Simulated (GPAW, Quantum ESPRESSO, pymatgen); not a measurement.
# ScSi2: is the PBE cell converged?, part 2 of 2

The experiment: a structure determination of ScSi2 (Journal of Alloys Compd. 203 259 1994; from the Crystallography Open Database) gives coordinates of symmetry P6/mmm and, in the standard setting, a = 3.6620 Å, c = 3.8790 Å; the temperature isn't stated. Of 1 other database entry left by a screen for date, conditions and known doubts (one for each paper, copies merged, outliers from papers on other subjects dropped), 1 agrees within 0.3 % on the edges; its volume differs by -0.3 %. The calculations give a static lattice, without the thermal and zero-point expansion that the measured cell holds, so a cell somewhat smaller than measured can be the better one. The base settings aren't converged: a denser mesh moves the PBE volume by -0.3 %. Before PBE is judged against this, how far do numerical settings and the program move its result?

Plane-wave DFT relaxations.

So far. Step 5 (PBE, cutoff 408 eV): PBE, cutoff 408 eV: volume error +13.1 %, against +13.2 % for PBE; the edges move by 0.06 % at most.

**6. PBE, k-mesh 13×13×12**

Level of this step: DFT, PBE, plane waves, GBRV 1.5 ultrasoft potentials, scalar-relativistic, no spin, cell and ions relaxed at zero pressure, no thermal or zero-point expansion (Quantum ESPRESSO).

This run takes the base input with another k-mesh, to see whether the cell has converged in Brillouin-zone sampling.

pw.in reads:

```
&control
  calculation = 'vc-relax'
  pseudo_dir = './'
  outdir = './tmp'
  disk_io = 'none'
  tstress = .true.
  tprnfor = .true.
  forc_conv_thr = 3.89e-04
  etot_conv_thr = 1.0e-4
  nstep = 60
/
&system
  ibrav = 0
  nat = 3
  ntyp = 2
  ecutwfc = 40
  ecutrho = 240
  occupations = 'smearing'
  smearing = 'fd'
  degauss = 0.00367
/
&electrons
  conv_thr = 1.5e-08
  mixing_beta = 0.4
  electron_maxstep = 120
/
&ions
/
&cell
  press_conv_thr = 0.15
/
ATOMIC_SPECIES
  Sc 44.956 sc_pbe_v1.uspp.F.UPF
  Si 28.085 si_pbe_v1.uspp.F.UPF
CELL_PARAMETERS angstrom
  3.66200000 0.00000000 0.00000000
  -1.83100000 3.17138503 0.00000000
  0.00000000 0.00000000 3.87900000
ATOMIC_POSITIONS crystal
  Sc 0.00000000 0.00000000 0.00000000
  Si 0.33333333 0.66666667 0.50000000
  Si 0.66666667 0.33333333 0.50000000
K_POINTS automatic
  13 13 12 0 0 0
```

The run is started by

```
$ OMP_NUM_THREADS=1 mpirun -n 4 pw.x -nk 4 -in pw.in > pw.x.log
```

The program printed:

```text
[banner, memory and clock lines left out]
Program PWSCF v.7.5 starts

          URL

     Message from routine setup:
     using ibrav=0 with symmetry is DISCOURAGED, use correct ibrav instead

     G-vector sticks info

     bravais-lattice index     =            0
     lattice parameter (alat)  =       6.9202  a.u.
     unit-cell volume          =     304.0071 (a.u.)^3
     number of atoms/cell      =            3
[...]
Computing stress (Cartesian axis) and pressure

          total   stress  (Ry/bohr**3)                   (kbar)     P=        0.06
[...]
-0.00000000   0.00000092   0.00000000           -0.00        0.14        0.00
  -0.00000000   0.00000000  -0.00000067           -0.00        0.00       -0.10

     Message from routine punch:
     Nothing written, as per user request (disk_io='none')

     [... timings left out ...]
Note: The following floating-point exceptions are signalling: IEEE_UNDERFLOW_FLAG
[key lines of the parts left out:]
!    total energy              =    -113.60049781 Ry
the Fermi energy is    10.8588 ev
convergence has been achieved in  11 iterations
```

Wall time 1.9 min (4 MPI ranks of Arm Neoverse V1, shared host); peak memory 0.34 GiB; 7.5 min of CPU time.

Conventional cell: a = 4.0305 Å (+10.06 %), c = 3.6145 Å (-6.82 %); volume 16.950 Å³ an atom.

PBE, k-mesh 13×13×12: volume error +12.9 %, against +13.2 % for PBE; the edges move by 0.16 % at most.

**7. PBE (GPAW)**

Another program, GPAW, with other potentials tests how much of the PBE result belongs to the implementation.

An ASE script drives it: GPAW 26.7.0, plane waves to 700 eV, k-mesh 10×10×9, Fermi–Dirac 0.05 eV, symmetry fixed, BFGS on atoms and cell to 0.01 eV/Å.

The run is started by

```
$ OMP_NUM_THREADS=1 mpirun -n 4 gpaw python run.py > run.log
```

The program printed:

```text
Step     Time          Energy          fmax
BFGS:    0 --:--:--      -15.717325        3.475984
BFGS:    1 --:--:--      -16.020134        2.635098
BFGS:    2 --:--:--      -16.498938        0.625528
[...]
BFGS:    8 --:--:--      -16.609544        0.055247
BFGS:    9 --:--:--      -16.609948        0.006770
converged: True
cell: [  4.03993   4.03993   3.61484  90.       90.      120.     ]
pressure (GPa): 0.017
```

Conventional cell: a = 4.0399 Å (+10.32 %), c = 3.6148 Å (-6.81 %); volume 17.031 Å³ an atom.

PBE (GPAW): volume error +13.4 %, against +13.2 % for PBE; the edges move by 0.17 % at most.

**8. PBE (QE, PseudoDojo)**

Quantum ESPRESSO runs PBE again with another set of potentials, PseudoDojo 0.4.1 norm-conserving, and a cutoff of 1143 eV that wasn't tested.

pw.in: that of step 6 with these lines changed.

```diff
@@ -15,4 +15,4 @@
   ntyp = 2
-  ecutwfc = 40
-  ecutrho = 240
+  ecutwfc = 84
+  ecutrho = 336
   occupations = 'smearing'
@@ -32,4 +32,4 @@
 ATOMIC_SPECIES
-  Sc 44.956 sc_pbe_v1.uspp.F.UPF
-  Si 28.085 si_pbe_v1.uspp.F.UPF
+  Sc 44.956 Sc.upf
+  Si 28.085 Si.upf
 CELL_PARAMETERS angstrom
@@ -43,2 +43,2 @@
 K_POINTS automatic
-  13 13 12 0 0 0
+  10 10 9 0 0 0
```

The run is started by

```
$ OMP_NUM_THREADS=1 mpirun -n 4 pw.x -nk 4 -in pw.in > pw.x.log
```

The program printed:

```text
[banner, memory and clock lines left out]
Program PWSCF v.7.5 starts

          URL

     Message from routine setup:
     using ibrav=0 with symmetry is DISCOURAGED, use correct ibrav instead

     G-vector sticks info

     bravais-lattice index     =            0
     lattice parameter (alat)  =       6.9202  a.u.
     unit-cell volume          =     304.0071 (a.u.)^3
     number of atoms/cell      =            3
[...]
0.00000000   0.00000000   0.00000125            0.00        0.00        0.18

     Message from routine punch:
     Nothing written, as per user request (disk_io='none')

     [... timings left out ...]
Note: The following floating-point exceptions are signalling: IEEE_UNDERFLOW_FLAG
Note: The following floating-point exceptions are signalling: IEEE_UNDERFLOW_FLAG
Note: The following floating-point exceptions are signalling: IEEE_UNDERFLOW_FLAG
Note: The following floating-point exceptions are signalling: IEEE_UNDERFLOW_FLAG
[key lines of the parts left out:]
!    total energy              =    -113.79822110 Ry
the Fermi energy is    10.7966 ev
convergence has been achieved in  14 iterations
```

The job ended after 2.9 min (4 MPI ranks; peak memory 0.33 GiB; 12 min of CPU time).

Conventional cell: a = 4.0337 Å (+10.15 %), c = 3.6213 Å (-6.64 %); volume 17.009 Å³ an atom.

PBE (QE, PseudoDojo): volume error +13.3 %, against +13.2 % for PBE; the edges move by 0.03 % at most.

**9. PBE, cutoff 160 eV**

The next run changes the settings shown in the input.

pw.in: that of step 8 with these lines changed.

```diff
@@ -9,3 +9,3 @@
   etot_conv_thr = 1.0e-4
-  nstep = 60
+  nstep = 30
 /
@@ -15,4 +15,4 @@
   ntyp = 2
-  ecutwfc = 84
-  ecutrho = 336
+  ecutwfc = 11.8
+  ecutrho = 70.8
   occupations = 'smearing'
@@ -32,4 +32,4 @@
 ATOMIC_SPECIES
-  Sc 44.956 Sc.upf
-  Si 28.085 Si.upf
+  Sc 44.956 sc_pbe_v1.uspp.F.UPF
+  Si 28.085 si_pbe_v1.uspp.F.UPF
 CELL_PARAMETERS angstrom
```

The program printed:

```text
[banner, memory and clock lines left out]
Program PWSCF v.7.5 starts

          URL

     Message from routine setup:
     using ibrav=0 with symmetry is DISCOURAGED, use correct ibrav instead

     G-vector sticks info

     bravais-lattice index     =            0
     lattice parameter (alat)  =       6.9202  a.u.
     unit-cell volume          =     304.0071 (a.u.)^3
     number of atoms/cell      =            3
     number of atomic types    =            2
     number of electrons       =        19.00
     number of Kohn-Sham states=           14
     kinetic-energy cutoff     =      11.8000  Ry
     charge density cutoff     =      70.8000  Ry
     scf convergence threshold =      1.5E-08
     mixing beta               =       0.4000
     number of iterations used =            8  plain     mixing
     energy convergence thresh.=      1.0E-04
     force convergence thresh. =      3.9E-04
     press convergence thresh. =      1.5E-01
     Exchange-correlation= SLA  PW   PBE  PBE
                           (   1   4   3   4   0   0   0)
     nstep                     =           30

     celldm(1)=   6.920177  celldm(2)=   0.000000  celldm(3)=   0.000000
     celldm(4)=   0.000000  celldm(5)=   0.000000  celldm(6)=   0.000000

     crystal axes: (cart. coord. in units of alat)
               a(1) = (   1.000000   0.000000   0.000000 )
               a(2) = (  -0.500000   0.866025   0.000000 )
               a(3) = (   0.000000   0.000000   1.059257 )

     reciprocal axes: (cart. coord. in units 2 pi/alat)
               b(1) = (  1.000000  0.577350 -0.000000 )
               b(2) = (  0.000000  1.154701  0.000000 )
               b(3) = (  0.000000 -0.000000  0.944058 )

     PseudoPot. # 1 for Sc read from file:
     ./sc_pbe_v1.uspp.F.UPF
     Pseudo is Ultrasoft + core correction, Zval = 11.0
     Generated by new atomic code, or converted to UPF format
     Using radial grid of  849 points,  6 beta functions with:
                l(1) =   0
                l(2) =   0
                l(3) =   1
[...]
Q(r) pseudized with  6 coefficients,  rinner =    1.200   1.200   1.200
                                                       1.200   1.200

     PseudoPot. # 2 for Si read from file:
     ./si_pbe_v1.uspp.F.UPF
     Pseudo is Ultrasoft + core correction, Zval =  4.0
     Generated by new atomic code, or converted to UPF format
     Using radial grid of  899 points,  6 beta functions with:
[...]
Q(r) pseudized with  8 coefficients,  rinner =    0.900   0.900   0.900
                                                       0.900   0.900

     atomic species   valence    mass     pseudopotential
     Sc               11.00    44.95600     Sc( 1.00)
     Si                4.00    28.08500     Si( 1.00)
[...]
0.900   0.900

     atomic species   valence    mass     pseudopotential
     Sc               11.00    44.95600     Sc( 1.00)
     Si                4.00    28.08500     Si( 1.00)

     24 Sym. Ops., with inversion, found

   Cartesian axes

     site n.     atom                  positions (alat units)
         1        Sc     tau(   1) = (   0.0000000   0.0000000  -0.0000000  )
         2        Si     tau(   2) = (  -0.0000000   0.5988135   0.4827122  )
         3        Si     tau(   3) = (   0.5185877   0.2994068   0.4827122  )

     number of k points=    70  Fermi-Dirac smearing, width (Ry)=  0.0037
     [... k-point list left out ...]

     Dense  grid:     2981 G-vectors     FFT dimensions: (  20,  20,  18)

     Smooth grid:     1617 G-vectors     FFT dimensions: (  15,  15,  15)

     Check: negative core charge=   -0.000095

     Initial potential from superposition of free atoms

     starting charge      18.9963, renormalised to      19.0000
     Starting wfcs are   21 randomized atomic wfcs

     per-process dynamical memory:    14.5 Mb

     Self-consistent Calculation

[...]
total energy              =    -113.47323531 Ry
[...]
iteration # 10     ecut=    11.80 Ry     beta= 0.40
     Davidson diagonalization with overlap
     ethr =  3.65E-11,  avg # of iterations =  2.0

     total energy              =    -113.47323532 Ry
     estimated scf accuracy    <          2.5E-10 Ry

     iteration # 11     ecut=    11.80 Ry     beta= 0.40
     Davidson diagonalization with overlap
     ethr =  1.31E-12,  avg # of iterations =  2.8

     End of self-consistent calculation
     [... eigenvalues left out ...]
     the Fermi energy is    12.9356 ev

!    total energy              =    -113.47323533 Ry
     estimated scf accuracy    <          5.9E-11 Ry
     smearing contrib. (-TS)   =      -0.00115997 Ry
     internal energy E=F+TS    =    -113.47207536 Ry

     The total energy is F=E-TS. E is the sum of the following terms:
     one-electron contribution =     -27.40742544 Ry
     hartree contribution      =      22.21195755 Ry
     xc contribution           =     -22.42621245 Ry
     ewald contribution        =     -85.85039503 Ry

     convergence has been achieved in  11 iterations

     Forces acting on atoms (cartesian axes, Ry/au):

[...]
atom    2 type  2   force =    -0.00000000   -0.00000000    0.00000000
     atom    3 type  2   force =    -0.00000000    0.00000000   -0.00000000

     Total force =     0.000000     Total SCF correction =     0.000000

     Computing stress (Cartesian axis) and pressure

          total   stress  (Ry/bohr**3)                   (kbar)     P=        3.46
[...]
0.00000000   0.00030552   0.00000000            0.00       44.94        0.00
  -0.00000000   0.00000000  -0.00054052           -0.00        0.00      -79.51

     Message from routine punch:
     Nothing written, as per user request (disk_io='none')

     [... timings left out ...]
Note: The following floating-point exceptions are signalling: IEEE_UNDERFLOW_FLAG
Note: The following floating-point exceptions are signalling: IEEE_UNDERFLOW_FLAG
Note: The following floating-point exceptions are signalling: IEEE_UNDERFLOW_FLAG
Note: The following floating-point exceptions are signalling: IEEE_UNDERFLOW_FLAG
```

Wall time 6.4 s (4 MPI ranks); peak memory 0.19 GiB; 25 s of CPU time.

The run finished. A setting was moved off its sound value on purpose, so it serves as a test and not as the result.

The fault put into the input: cutoff far too low (ecut = 160).

Cell at the end: a = 3.798 Å, c = 3.535 Å, against 4.033, 3.620 Å for PBE.

An incomplete basis adds a spurious (Pulay) stress, which drives the cell away from its true size. The cure is the recommended cutoff or more.

**10. All runs together**

| run | Δa (%) | Δc (%) | c/a | ΔV (%) | wall time |
| --- | --- | --- | --- | --- | --- |
| PBE | +10.13 | -6.67 | 0.8977 | +13.2 | 55 s |
| PBE, k-mesh 5×5×4 | +9.21 | -4.88 | 0.9226 | +13.5 | 19 s |
| PBE, cutoff 735 eV | +10.15 | -6.66 | 0.8976 | +13.3 | 1.7 min |
| PBE, cutoff 408 eV | +10.07 | -6.64 | 0.8985 | +13.1 | 37 s |
| PBE, k-mesh 13×13×12 | +10.06 | -6.82 | 0.8968 | +12.9 | 1.9 min |
| PBE (GPAW) | +10.32 | -6.81 | 0.8948 | +13.4 | – |
| PBE (QE, PseudoDojo) | +10.15 | -6.64 | 0.8978 | +13.3 | 2.9 min |

The measured c/a is 1.0593. Quantum ESPRESSO times are on 4 MPI ranks of Arm Neoverse V1, shared host.

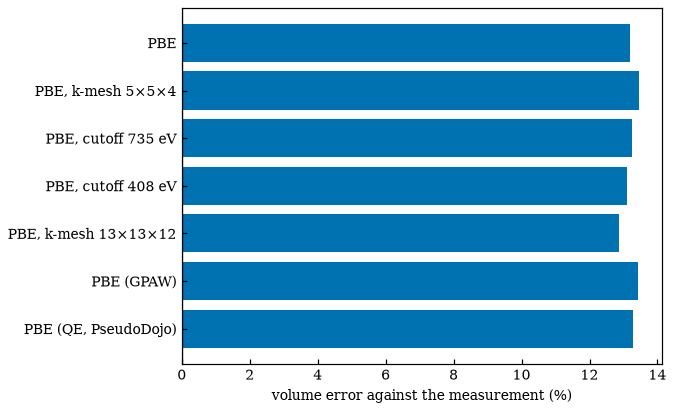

Volume error of each run; bars to the left are cells smaller than measured.

**11. What came out**

- measured volume: 15.016 Å³ an atom
- PBE, base settings: 16.998 Å³ an atom (+13.2 %)
- range over the runs of the table: +12.9 to +13.5 %

In words: Among the runs of the table, settings and programs move the PBE volume by 0.3 points at most (PBE, k-mesh 13×13×12) and single edges by 1.79 %, against a volume error of +13.2 % in the base run. A denser mesh and a higher cutoff move no edge by more than 0.16 %, so the base run isn't converged beyond that, and a plateau wasn't shown. Across programs and their potentials the volume differs by +0.2 points (PBE (GPAW)) and +0.1 points (PBE (QE, PseudoDojo)); their own cutoffs and meshes weren't tested, so this compares set-ups and not programs. Thermal and zero-point motion add to the measured volume, from a few tenths of a percent in stiff or open networks to a few percent in soft salts, soft metals and crystals of the lightest elements. A static lattice lacks it, so the fair target lies below the measured volume, by an amount that wasn't calculated. The other entries differ from the reference by up to 0.3 % in volume. All levels shown miss the measured volume to the same side. That can come from the entry (sample, temperature, coordinates) or from the electronic state as well as from the functionals, and the runs don't tell which. The series held 11 more runs that this account leaves out, of which 1 used unsound settings on purpose. Their results may lie outside the ranges given here.

[Logs are printed without paths, hosts, clocks, repeated set-up lines and the standing remarks that a program may print on its own settings, such as how far it seeks lower states.]

[Hosts, paths, dates, database ids (printed as entryN), source tags and the programs' standing remarks are cut or masked in the printed files.]

[Quantum ESPRESSO's closing line is left out.]
